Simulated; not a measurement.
# Optical spectrum of SnPbS2 (model structure), level by level, part 2 of 2

How far do the settings move the optical read-outs of SnPbS2 (model structure)? The cell was made here by substitution or stacking, whether or not such a phase is known.

DFT, PBE, plane-wave PAW, default files, scalar-relativistic, independent-particle optical response without local fields.

So far. Step 6 (Functional PBEsol): The static polarisability goes from 6.45 to 6.86 Å, the least direct gap goes from 1.50 to 1.43 eV, the onset goes from 1.50 to 1.43 eV and the strongest peak goes from 3.19 to 3.13 eV, at about the same cost. Step 7 (Functional LDA): The static polarisability goes from 6.45 to 7.11 Å, the least direct gap goes from 1.50 to 1.39 eV, the onset goes from 1.50 to 1.39 eV and the strongest peak goes from 3.19 to 3.09 eV, at about the same cost.

### Step 8. Scissors of 0.8 eV

The gap is opened by hand; the transitions move up and the static response falls.

This step: DFT, PBE, plane-wave PAW, default files, scalar-relativistic, independent-particle optical response without local fields.

The input, input.yaml:

```yaml
crystal:
  lattice:
    - [4.2815169519, 0.0, 0.0]
    - [0.0, 4.1709550374, 0.0]
    - [0.0, 0.0, 29.726413722]
  atoms:
    - { symbol: Pb, position: [0.0349715254, 0.0, 0.3664538512] }
    - { symbol: Sn, position: [0.5097715866, 0.5, 0.2713164415] }
    - { symbol: S, position: [0.0850927567, 0.0, 0.2769058243] }
    - { symbol: S, position: [0.5683641312, 0.5, 0.3586318693] }
  periodic: [true, true, false]
kpoints:
  mp_grid: { grid: [6, 7, 1] }
scf:
  occupations: { method: fixed }
hamiltonian:
  xc: pbe
  pseudopotentials: { kind: paw }
output:
  optics:
    e_range: [0, 15]
    de: 0.05
    sigma: 0.15
    scissors: 0.8
    nscf_kmesh: { grid: [12, 12, 1] }
    bands: { spectra_wanted_up_to: 15 }
```

The run is started by

```
$ dft run input.yaml --threads 4 --pin off --max-ram 8192MiB --backend cpu --events-out ev --progress --plain --runs-dir out
```

Numbers of over 12 decimals in the logs are rounded to 6 here.

Log:

```text
[...]
Crystal: 4 atoms, lattice volume = 530.855 Å³
Basis set: ecut = 420 eV, 10285 PW (Γ)
Bands: 24, of which v1, the nominal top of the filled ones, is band 20 counted from 1 (19 counted from 0)
[...]
k-points: 16 of 42 (time reversal used)
[...]
SCF 1 converged in 13 iterations: F = -19736.530621 eV  dr2 = 9.07e-13
[...]
SCF converged after 13 iterations
Free energy (F): -19736.530621 eV
[...]
Fermi energy:    -4.482430 eV
[...]
(head of the table of spectra)
# eps_inf(xx yy zz) = 3.168900 3.210273 2.126034
# eps_inf_bands = all
# eps_inf_summed_bands(xx yy zz) = 3.146826 3.188182 2.104044
# eps_inf_completed(xx yy zz) = 3.168900 3.210273 2.126034
# k_sum = mesh_cells
# eps2_relative_error = 0.0013
# eps_inf_relative_error = 0.0040
# f_sum_n_eff(xx yy zz) = 24.470338 24.469420 24.486384 of n_electrons = 40.000000
# f_sum_n_eff_momentum_only(xx yy zz) = 22.826734 22.838140 22.916978
# n_bands = 112
# n_bands_set_by = photon_energy
# valid_up_to_ev = 21.281992
# evaluated_top_ev = 45.150000
# all_electron_strengths = true
# band_completion = completed
# lanczos_steps = 6
# wanted_up_to_ev = 15.000000
# change_inside_cells = 0.0004 (estimated)
```

Elapsed: 2.1 min, on 4 threads of Intel Xeon 6975P-C (Granite Rapids), shared host; peak memory 2.7 GiB; 7.5 min of CPU time.

This step gave:

- static polarisability along x: 5.131 Å
- onset (0.5 % absorbance, or the direct gap if higher): 2.302 eV
- strongest absorbance peak: 3.981 eV
- peak absorbance: 26.42 %
- least direct gap on the mesh: 2.302 eV
- bands summed: 112
- spectra valid up to: 21.28 eV
- program's estimate of the k-sum error in Im epsilon: 0.13 %
- electrons in the f-sum: 24.47

The runs together, line E ∥ x. Table of absorbance of the free sheet, E ∥ x by photon energy; read off at these points:

```tsv
photon energy (eV)	base run (%)	scissors of 0.8 eV (%)
1.00	0	0
1.50	1.83	0
2.00	4.53	0.0114
2.35	13.7	3.82
2.50	12.2	5.94
3.00	19.4	11.6
3.20	22.5	17.4
3.50	18.7	15.9
4.00	11.5	26.4
4.50	10.7	18.5
5.00	8.01	13.3
5.50	6.72	11.0
6.00	5.25	8.91
6.50	7.66	6.61
7.00	8.43	6.42
7.50	6.30	8.84
7.65	7.59	9.21
8.00	5.98	6.13
8.50	9.00	8.21
9.00	7.39	8.51
9.50	6.13	9.09
10.00	6.12	7.63
10.50	5.31	7.57
11.00	5.46	5.61
11.50	4.75	6.15
12.00	4.36	5.74
12.50	3.40	4.70
13.00	2.39	4.33
13.50	2.85	3.18
14.00	2.27	2.63
14.50	1.91	2.35
15.00	1.82	2.32
```

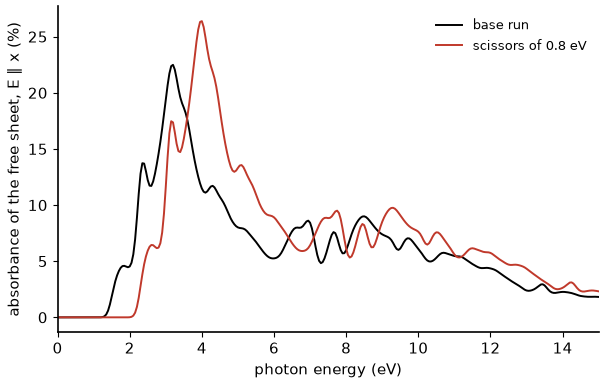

Absorbance of the free sheet, E ∥ x against photon energy.

The static polarisability goes from 6.45 to 5.13 Å, the least direct gap goes from 1.50 to 2.30 eV, the onset goes from 1.50 to 2.30 eV and the strongest peak goes from 3.19 to 3.98 eV, at about the same cost.

### Step 9. Runs side by side

Missteps, static runs and runs along another axis are left out of this table.

Times are for 4 threads of Intel Xeon 6975P-C (Granite Rapids), shared host. Results by setting:

```tsv
no.	run	static polarisability along x (Å)	onset (0.5 % absorbance, or the direct gap if higher) (eV)	strongest absorbance peak (eV)	time	memory (GiB)
1	spectrum	6.446	1.502	3.186	2.6 min	2.8
2	coarser mesh, 4×4×1	6.442	1.802	3.188	28 s	2.0
3	functional PBEsol	6.861	1.427	3.132	2.3 min	2.8
4	functional LDA	7.113	1.393	3.087	2.7 min	2.8
5	scissors of 0.8 eV	5.131	2.302	3.981	2.1 min	2.7
```

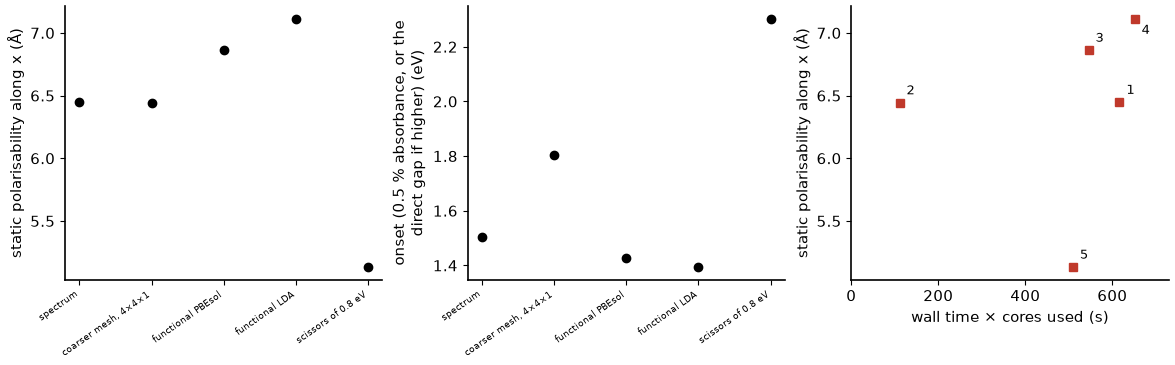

The series as plots; the last panel sets the first result against cost, with the runs numbered as in the table.

### Step 10. What came out

* static polarisability along x: 6.45 Å
* onset (0.5 % absorbance, or the direct gap if higher): 1.50 eV
* strongest absorbance peak: 3.19 eV
* peak absorbance: 22.5 %

In words: The static polarisability, missteps apart, moves most in “scissors of 0.8 eV” (-20 %), “functional LDA” (+10 %) and “functional PBEsol” (+6 %). It changes by under 1 % in “coarser mesh, 4×4×1”. Lines 0.15 eV wide carry a tail of absorption under the direct gap, past the threshold already at 1.39 eV. Across the runs of step 9 the static polarisability along x runs from 5.13 Å (scissors of 0.8 eV) to 7.11 Å (functional LDA), while the wall time spans a factor of 5.9. Excitons and phonon-assisted transitions are missing, and so are local fields; PBE gaps are as a rule too small, which pulls the onset down and the polarisability up, while the missing spin-orbit coupling works the other way with such heavy atoms. In the base run ε includes the program's bounded estimate of what the bands above those summed add. Spin-orbit coupling is left out although heavy atoms are present. In the base run the cell is 29.7 Å high, and the in-plane polarisability is (ε − 1) times that height over 4π; a run in another cell uses its own height.

[Logs are printed without paths, hosts, clocks, repeated set-up lines and the standing remarks that a program may print on its own settings, such as how far it seeks lower states.]

[Hosts, paths, dates, database ids (printed as entryN), source tags and the programs' standing remarks are cut or masked in the printed files.]
